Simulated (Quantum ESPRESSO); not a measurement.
## Al2O3 (Corundum, R-3c): the Al K absorption edge

Aim: the near-edge shape at the Al K edge of Al2O3 (Corundum, R-3c), and what the core hole does to it.

Main program and level: Quantum ESPRESSO 7.5; X-ray absorption near-edge structure, plane-wave PAW PBE, one-electron final states by a Lanczos continued fraction.

**1. The starting structure**

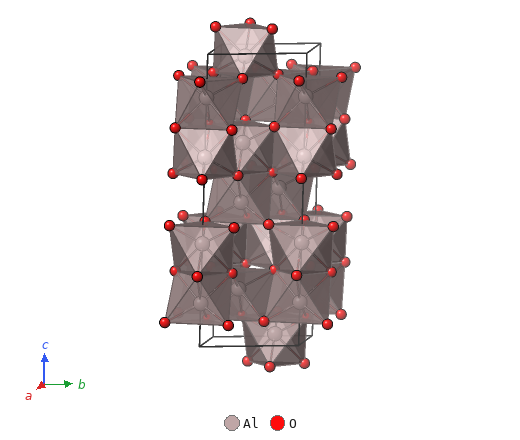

The cell as given, slightly off an axis (aluminium light grey, oxygen red). This picture shows the conventional cell, with its axes. Some periodic images of atoms are drawn too.

Coordinates:

```cif
data_structure
_symmetry_space_group_name_H-M 'P 1'
_symmetry_Int_Tables_number 1
_cell_length_a 5.1302
_cell_length_b 5.1302
_cell_length_c 5.1302
_cell_angle_alpha 55.287
_cell_angle_beta 55.287
_cell_angle_gamma 55.287
_cell_volume 85.02
loop_
_atom_site_label
_atom_site_type_symbol
_atom_site_fract_x
_atom_site_fract_y
_atom_site_fract_z
_atom_site_occupancy
Al1 Al 0.85216 0.85216 0.85216 1
Al2 Al 0.64784 0.64784 0.64784 1
Al3 Al 0.14784 0.14784 0.14784 1
Al4 Al 0.35216 0.35216 0.35216 1
O5 O 0.05668 0.75000 0.44332 1
O6 O 0.75000 0.44332 0.05668 1
O7 O 0.44332 0.05668 0.75000 1
O8 O 0.94332 0.25000 0.55668 1
O9 O 0.25000 0.55668 0.94332 1
O10 O 0.55668 0.94332 0.25000 1
```

**2. Ground state of the crystal**

A plain self-consistent run shows whether there is a gap, which decides the set-up of the core-hole run.

The PAW data sets are made with ld1.x, with reconstruction data.

File scf.in:

```
&control
   calculation='scf', prefix='x', pseudo_dir='../pp', outdir='tmp', tprnfor=.true.
/
&system
   ibrav=0, nat=10, ntyp=3, nbnd=29
   ecutwfc=47, ecutrho=360
   occupations='smearing', smearing='mv', degauss=0.015
/
&electrons
   conv_thr=1.0e-07, electron_maxstep=120
   mixing_beta=0.5
/
ATOMIC_SPECIES
Al3 1.0 Al.pbe-nl-kjpaw.UPF
Al 1.0 Al.pbe-nl-kjpaw.UPF
O 1.0 O.pbe-n-kjpaw.UPF
CELL_PARAMETERS angstrom
  2.38025000 1.37423798 4.33186667
  -2.38025000 1.37423798 4.33186667
  0.00000000 -2.74847596 4.33186667
ATOMIC_POSITIONS crystal
Al3  0.85216000 0.85216000 0.85216000
Al   0.64784000 0.64784000 0.64784000
Al   0.14784000 0.14784000 0.14784000
Al   0.35216000 0.35216000 0.35216000
O    0.05668000 0.75000000 0.44332000
O    0.75000000 0.44332000 0.05668000
O    0.44332000 0.05668000 0.75000000
O    0.94332000 0.25000000 0.55668000
O    0.25000000 0.55668000 0.94332000
O    0.55668000 0.94332000 0.25000000
K_POINTS automatic
7 7 7 0 0 0
```

Launch:

```
> OMP_NUM_THREADS=1 mpirun --oversubscribe --bind-to none -np 8 pw.x -nk 8 -in scf.in > scf.out
```

The program printed:

```text
     [... banner and references ...]
using ibrav=0 with symmetry is DISCOURAGED, use correct ibrav instead

     G-vector sticks info
     --------------------

     Using Slab Decomposition

     bravais-lattice index     =            0
     lattice parameter (alat)  =       9.6947  a.u.
     unit-cell volume          =     573.7299 (a.u.)^3
     number of atoms/cell      =           10
     number of atomic types    =            3
     number of electrons       =        48.00
     number of Kohn-Sham states=           29
     kinetic-energy cutoff     =      47.0000  Ry
     charge density cutoff     =     360.0000  Ry
     scf convergence threshold =      1.0E-07
     mixing beta               =       0.5000
     number of iterations used =            8  plain     mixing
     Exchange-correlation= SLA  PW   PBX  PBC
                           (   1   4   3   4   0   0   0)

     celldm(1)=   9.694717  celldm(2)=   0.000000  celldm(3)=   0.000000
     celldm(4)=   0.000000  celldm(5)=   0.000000  celldm(6)=   0.000000

     crystal axes: (cart. coord. in units of alat)
               a(1) = (   0.463966   0.267871   0.844382 )
               a(2) = (  -0.463966   0.267871   0.844382 )
               a(3) = (   0.000000  -0.535742   0.844382 )

     reciprocal axes: (cart. coord. in units 2 pi/alat)
               b(1) = (  1.077665  0.622190  0.394766 )
               b(2) = ( -1.077665  0.622190  0.394766 )
               b(3) = (  0.000000 -1.244380  0.394766 )

     PseudoPot. #1 for Al:     Pseudo is Projector augmented-wave + core cor, Zval =  3.0

     PseudoPot. #2 for Al:     Pseudo is Projector augmented-wave + core cor, Zval =  3.0

     ../pp/O.pbe-n-kjpaw.UPF
     Pseudo is Projector augmented-wave + core cor, Zval =  6.0
     Shape of augmentation charge: PSQ
     Using radial grid of 1095 points,  4 beta functions with:
                l(1) =   0
                l(2) =   0
                l(3) =   1
                l(4) =   1
     Q(r) pseudized with 0 coefficients

     atomic species   valence    mass     pseudopotential
     Al3               3.00     1.00000     Al( 1.00)
     Al                3.00     1.00000     Al( 1.00)
     O                 6.00     1.00000     O ( 1.00)

      3 Sym. Ops. (no inversion) found

   Cartesian axes

     site n.     atom                  positions (alat units)
         1        Al3    tau(   1) = (  -0.0000000   0.0000000   2.1586450  )
         2        Al     tau(   2) = (   0.0000000  -0.0000000   1.6410728  )
         3        Al     tau(   3) = (  -0.0000000  -0.0000000   0.3745002  )
         4        Al     tau(   4) = (   0.0000000   0.0000000   0.8920724  )
         5        O      tau(   5) = (  -0.3216770  -0.0214190   1.0554772  )
         6        O      tau(   6) = (   0.1422891   0.2892900   1.0554772  )
         7        O      tau(   7) = (   0.1793879  -0.2678710   1.0554772  )
         8        O      tau(   8) = (   0.3216770   0.0214190   1.4776680  )
         9        O      tau(   9) = (  -0.1422891  -0.2892900   1.4776680  )
        10        O      tau(  10) = (  -0.1793879   0.2678710   1.4776680  )

     number of k points=    60  Marzari-Vanderbilt smearing, width (Ry)=  0.0150
                       cart. coord. in units 2pi/alat
        k(    1) = (   0.0000000   0.0000000   0.0000000), wk =   0.0058309
        k(    2) = (   0.0000000  -0.1777686   0.0563952), wk =   0.0349854
        k(    3) = (   0.0000000  -0.3555372   0.1127903), wk =   0.0349854
        k(    4) = (   0.0000000  -0.5333057   0.1691855), wk =   0.0349854
        k(    5) = (  -0.1539521  -0.0888843   0.1127903), wk =   0.0349854
[...]
k(   58) = (   0.6158084  -0.1777686   0.2255807), wk =   0.0349854
        k(   59) = (  -0.1539521  -0.9777272  -0.1127903), wk =   0.0349854
        k(   60) = (  -0.1539521  -0.7999586  -0.1691855), wk =   0.0349854

     Dense  grid:    66169 G-vectors     FFT dimensions: (  60,  60,  60)

     Smooth grid:    25019 G-vectors     FFT dimensions: (  45,  45,  45)

     Initial potential from superposition of free atoms

     starting charge      47.9908, renormalised to      48.0000
     Starting wfcs are   40 randomized atomic wfcs
     Checking if some PAW data can be deallocated...

     per-process dynamical memory:    60.1 Mb

     Self-consistent Calculation

     iteration #  1     ecut=    47.00 Ry     beta= 0.50
     Davidson diagonalization with overlap
     ethr =  1.00E-02,  avg # of iterations =  2.7

     total energy              =    -408.10170740 Ry
     estimated scf accuracy    <       2.49722925 Ry

     iteration #  2     ecut=    47.00 Ry     beta= 0.50
     Davidson diagonalization with overlap
     ethr =  5.20E-03,  avg # of iterations =  2.6

     total energy              =    -409.20178237 Ry
     estimated scf accuracy    <       0.10148956 Ry

     iteration #  3     ecut=    47.00 Ry     beta= 0.50
     Davidson diagonalization with overlap
     ethr =  2.11E-04,  avg # of iterations = 11.5

     total energy              =    -409.26957992 Ry
     estimated scf accuracy    <       0.14420396 Ry

     iteration #  4     ecut=    47.00 Ry     beta= 0.50
     Davidson diagonalization with overlap
     ethr =  2.11E-04,  avg # of iterations =  8.9

     total energy              =    -409.25370621 Ry
     estimated scf accuracy    <       0.49741715 Ry

     iteration #  5     ecut=    47.00 Ry     beta= 0.50
     Davidson diagonalization with overlap
     ethr =  2.11E-04,  avg # of iterations =  5.0

     total energy              =    -409.31998206 Ry
     estimated scf accuracy    <       0.01111447 Ry

[...]
c_bands:  1 eigenvalues not converged
[...]
total energy              =    -409.33216869 Ry
[...]
iteration # 21     ecut=    47.00 Ry     beta= 0.50
     Davidson diagonalization with overlap
     ethr =  5.07E-09,  avg # of iterations =  1.4

     total energy              =    -409.33216871 Ry
     estimated scf accuracy    <       0.00000082 Ry

     iteration # 22     ecut=    47.00 Ry     beta= 0.50
     Davidson diagonalization with overlap
     ethr =  1.70E-09,  avg # of iterations =  2.1

     total energy              =    -409.33216862 Ry
     estimated scf accuracy    <       0.00000042 Ry

     iteration # 23     ecut=    47.00 Ry     beta= 0.50
     Davidson diagonalization with overlap
     ethr =  8.72E-10,  avg # of iterations =  4.6

     End of self-consistent calculation

          k = 0.0000 0.0000 0.0000 (  3173 PWs)   bands (ev):

   -11.5378  -9.2020  -8.9230  -8.9230  -8.6057  -8.6057   0.7962   1.7971
     2.1572   2.1572   3.2847   3.3807   3.3807   4.3841   4.7418   6.2840
     6.2840   6.4167   6.4167   7.2139   7.2139   7.6660   7.6660   7.7106
    13.9173  16.8643  18.4509  19.2510  19.4254

     [... bands of 59 further k-points ...]

     the Fermi energy is     8.7919 ev

!    total energy              =    -409.33216886 Ry
     total all-electron energy =     -2846.984632 Ry
     estimated scf accuracy    <       0.00000005 Ry
     smearing contrib. (-TS)   =       0.00000000 Ry
     internal energy E=F+TS    =    -409.33216886 Ry

     The total energy is F=E-TS. E is the sum of the following terms:
     one-electron contribution =     -34.38812155 Ry
     hartree contribution      =      54.14232967 Ry
     xc contribution           =     -56.72467055 Ry
     ewald contribution        =    -176.22994619 Ry
     one-center paw contrib.   =    -196.13176025 Ry

     convergence has been achieved in  23 iterations

     Forces acting on atoms (cartesian axes, Ry/au):

     atom    1 type  1   force =    -0.00000000   -0.00000000   -0.00194172
     atom    2 type  2   force =     0.00000000    0.00000000    0.00194204
     atom    3 type  2   force =    -0.00000000   -0.00000000    0.00194429
     atom    4 type  2   force =    -0.00000000    0.00000000   -0.00194427
     atom    5 type  3   force =    -0.00079501   -0.00137428    0.00000004
     atom    6 type  3   force =    -0.00079265    0.00137564    0.00000004
     atom    7 type  3   force =     0.00158767   -0.00000136    0.00000004
     atom    8 type  3   force =     0.00079379    0.00137345   -0.00000015
     atom    9 type  3   force =     0.00079255   -0.00137416   -0.00000015
     atom   10 type  3   force =    -0.00158633    0.00000071   -0.00000015

     Total force =     0.005497     Total SCF correction =     0.000058

     XML data file, charge density, pseudopotentials, collected wavefunctions

=------------------------------------------------------------------------------=
   JOB DONE.
=------------------------------------------------------------------------------=
```

Run time: 47 s. Hardware: 8 MPI ranks of Arm Neoverse V2, shared host; peak memory 0.12 GiB.

Absorbing atoms carry a label of their own (element plus a letter or digit), as the spectrum program needs them as separate species.

The mesh shows a gap of 6.21 eV, so the hole is first treated in a charged cell, without the excited electron.

**3. Spectrum without a core hole, Al atom 1**

This cheap baseline ignores the attraction of the hole: it shows the absorber's empty states as they are in the ground state.

The absorber has 3 O at 1.85 Å and 3 O at 1.97 Å (distorted octahedral, site symmetry 3).

File xspectra.in:

```
&input_xspectra
   calculation='xanes_dipole', edge='K'
   prefix='x', outdir='tmp', xiabs=1, xe0=10.8139
   xonly_plot=.false., x_save_file='xanes.sav'
   xniter=3000, xcheck_conv=20, xerror=0.005
   xcoordcrys=.false., xepsilon(1)=1, xepsilon(2)=0, xepsilon(3)=0
/
&plot
   xnepoint=413, xemin=-10, xemax=45, terminator=.true., cut_occ_states=.true.
   xgamma=0.4
/
&pseudos
   filecore='../Al.wfc'
/
&cut_occ
   cut_desmooth=0.1, cut_stepl=0.05, cut_stepu=0.05, cut_ierror=1e-5
/
6 6 6 0 0 0
```

Launch:

```
> OMP_NUM_THREADS=1 mpirun --oversubscribe --bind-to none -np 8 xspectra.x -nk 8 -in xspectra.in > xspectra.out
```

The program printed:

```text
     [... banner and references ...]
Reading input_file

     calculation: xanes_dipole

     xepsilon  [cartesian coordinates]:   1.000000   0.000000   0.000000

     xonly_plot: FALSE
        => complete calculation: Lanczos + spectrum plot

     filecore (core-wavefunction file): ../Al.wfc

     main plot parameters:
        cut_occ_states: TRUE
        gamma_mode:  constant
        -> using xgamma [eV]:  0.40
        xemin [eV]: -10.00
        xemax [eV]:  45.00
        xnepoint:  413
        xe0 [eV]:  10.813900 (energy zero read in input file)

[...]
Results of STEP 1 successfully written in x_save_file
     x_save_file name:
     ->  xanes.sav
     x_save_file version:  2

     ... End STEP 1 ...

     ... Begin STEP 2 ...

     The spectrum is calculated using the following parameters:
        xe0 [eV]:   10.8139
        the occupied states are elimintate from the spectrum
        xemin [eV]: -10.00
        xemax [eV]:  45.00
        xnepoint:  413
        constant broadening parameter [eV]:    0.400
        Core level energy [eV]:  -1559.
         (from electron binding energy of neutral atoms in X-ray data booklet)

     Cross-section successfully written in xanes.dat

     ... End STEP 2 ...

                                END JOB XSpectra
```

Wall time 76 s (8 MPI ranks); peak memory 0.09 GiB; 10 min of CPU time.

The Al K spectrum, Al atom 1, no core hole (energy from the lowest empty level; intensity scaled to a mean of 1 over the first 20 eV; the points at xe0, where the cut of filled states can leave a spike, are interpolated; polarised curves are means over the symmetry-equivalent atoms):

```tsv
E (eV)	isotropic	ε ⊥ c	ε ∥ c
-2.0	0.02	0.02	0.03
-0.5	0.04	0.03	0.04
1.0	0.07	0.06	0.07
2.5	0.21	0.20	0.24
4.0	0.74	0.70	0.81
5.5	0.82	0.75	0.97
7.0	1.19	1.18	1.22
8.5	1.97	1.88	2.14
10.0	1.66	1.31	2.36
11.5	1.56	1.95	0.79
13.0	1.05	1.24	0.66
14.5	1.20	1.32	0.95
16.0	1.09	1.04	1.18
17.5	0.94	0.80	1.23
19.0	0.78	0.71	0.94
20.5	0.57	0.50	0.72
22.0	0.75	0.72	0.82
23.5	0.76	0.80	0.69
25.0	0.72	0.77	0.61
26.5	0.63	0.69	0.50
28.0	0.56	0.67	0.33
29.5	0.63	0.75	0.40
31.0	0.65	0.65	0.65
```

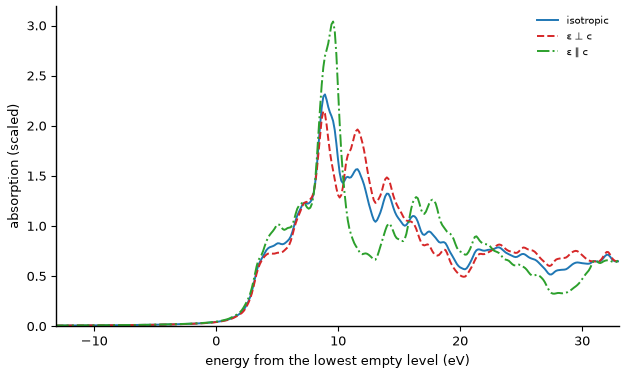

The Al K edge, Al atom 1, no core hole: main maxima at 8.9, 11.6 and 14.0 eV.

Main maxima below 24 eV (height): 8.9 eV (2.31), 11.6 eV (1.57), 14.0 eV (1.32), 16.1 eV (1.10) and 23.1 eV (0.79). A K edge sees empty p states on the absorber.

**4. Another broadening**

The final state's lifetime shortens with energy, so measured features broaden above the edge; the saved Lanczos coefficients are redrawn with a width that grows.

File xspectra_plot.in:

```
&input_xspectra
   calculation='xanes_dipole', edge='K'
   prefix='x', outdir='tmp', xiabs=1, xe0=10.8139
   xonly_plot=.true., x_save_file='xanes.sav'
   xniter=3000, xcheck_conv=20, xerror=0.005
   xcoordcrys=.false., xepsilon(1)=1, xepsilon(2)=0, xepsilon(3)=0
/
&plot
   xnepoint=413, xemin=-10, xemax=45, terminator=.true., cut_occ_states=.true.
   gamma_mode='variable', gamma_energy(1)=4, gamma_energy(2)=25, gamma_value(1)=0.3, gamma_value(2)=2.5
/
&pseudos
   filecore='../Al.wfc'
/
&cut_occ
   cut_desmooth=0.1, cut_stepl=0.05, cut_stepu=0.05, cut_ierror=1e-5
/
6 6 6 0 0 0
```

Launch:

```
> OMP_NUM_THREADS=1 xspectra.x -in xspectra_plot.in > xspectra_plot.out
```

The program printed:

```text
     [... banner and references ...]
Reading input_file
     -------------------------------------------------------------------------

     calculation: xanes_dipole

     xonly_plot: TRUE
        => only the spectrum plot

     main plot parameters:
        cut_occ_states: TRUE
        gamma_mode:  variable
        -> first, constant up to point ( 4.00, 0.30) [eV]
        -> then, linear up to point (25.00, 2.50) [eV]
        -> finally, constant up to xemax
        xemin [eV]: -10.00
        xemax [eV]:  45.00
        xnepoint:  413
[...]
xemin [eV]: -10.00
        xemax [eV]:  45.00
        xnepoint:  413
        energy-dependent broadening parameter:
         -> first, constant up to point ( 4.00, 0.30) [eV]
         -> then, linear up to point (25.00, 2.50) [eV]
         -> finally, constant up to xemax
        Core level energy [eV]:  -1559.
         (from electron binding energy of neutral atoms in X-ray data booklet)

     Cross-section successfully written in xanes.dat

     -------------------------------------------------------------------------
                                END JOB XSpectra
     -------------------------------------------------------------------------
[key lines of the parts left out:]
Fermi level [eV]:   7.7106
```

Run time: 5.7 s. Hardware: 1 MPI rank; peak memory 0.05 GiB.

With a Lorentzian half width 0.3 eV up to 4 eV, rising linearly to 2.5 eV at 25 eV (counted from xe0, 3.1 eV below the zero used here), the maxima are 9.1 eV (1.78).

**5. Reference energy of the cell**

The photon energy needs a difference of total energies, so the cell and mesh of the coming hole run are first run without a hole.

File scf.in:

```
&control
   calculation='scf', prefix='x', pseudo_dir='../pp', outdir='tmp', tprnfor=.true.
/
&system
   ibrav=0, nat=10, ntyp=2, nbnd=28
   ecutwfc=47, ecutrho=360
   occupations='fixed'
/
&electrons
   conv_thr=1.0e-07, electron_maxstep=120
   mixing_beta=0.5
/
ATOMIC_SPECIES
Al 1.0 Al.pbe-nl-kjpaw.UPF
O 1.0 O.pbe-n-kjpaw.UPF
CELL_PARAMETERS angstrom
  -2.38025000 4.12271393 0.00000000
  2.38025000 4.12271393 0.00000000
  -2.38025000 -1.37423798 -4.33186667
ATOMIC_POSITIONS crystal
Al   0.85216000 0.29568000 0.44352000
Al   0.64784000 0.70432000 0.05648000
Al   0.14784000 0.70432000 0.55648000
Al   0.35216000 0.29568000 0.94352000
O    0.75000000 0.80668000 0.75000000
O    0.44332000 0.50000000 0.75000000
O    0.05668000 0.19332000 0.75000000
O    0.25000000 0.19332000 0.25000000
O    0.55668000 0.50000000 0.25000000
O    0.94332000 0.80668000 0.25000000
K_POINTS automatic
5 5 5 0 0 0
```

Launch:

```
> OMP_NUM_THREADS=1 mpirun --oversubscribe --bind-to none -np 8 pw.x -nk 8 -in scf.in > scf.out
```

The program printed:

```text
     [... banner and references ...]
[banner, memory and clock lines left out]
using ibrav=0 with symmetry is DISCOURAGED, use correct ibrav instead

     G-vector sticks info

     bravais-lattice index     =            0
     lattice parameter (alat)  =       8.9960  a.u.
     unit-cell volume          =     573.7299 (a.u.)^3
     number of atoms/cell      =           10
     number of atomic types    =            2
     number of electrons       =        48.00
[...]
Forces acting on atoms (cartesian axes, Ry/au):

     atom    1 type  1   force =     0.00000000   -0.00000000   -0.00194209
     atom    2 type  1   force =     0.00000000    0.00000000    0.00194209
     atom    3 type  1   force =    -0.00000000    0.00000000    0.00194209
[...]
atom    9 type  2   force =     0.00078725   -0.00136355    0.00000000
     atom   10 type  2   force =    -0.00157450    0.00000000    0.00000000

     Total force =     0.005474     Total SCF correction =     0.000006

     XML data file, charge density, pseudopotentials, collected wavefunctions
[key lines of the parts left out:]
!    total energy              =    -409.33216727 Ry
convergence has been achieved in  26 iterations
```

Elapsed: 23 s, on 8 MPI ranks; peak memory 0.11 GiB; 3.1 min of CPU time.

Reference energy: -38735.199 eV with the cores included.

(Part 1 of 4 ends here.)

[Banner, clock and machine lines of the logs are left out without a mark of their own.]

[Logs are printed without paths, hosts, clocks, repeated set-up lines and the standing remarks that a program may print on its own settings, such as how far it seeks lower states.]

[Hosts, paths, dates, database ids (printed as entryN), source tags and the programs' standing remarks are cut or masked in the printed files.]

[Lists of maxima count a maximum above −3 eV only where it reaches 4 % of the highest in the window and stands out from its surroundings by 2 % of it (1.5 % where it reaches 55 %); shoulders and weaker maxima are passed over, and of the rest the first, up to two pre-edge ones and the few strongest are named.]
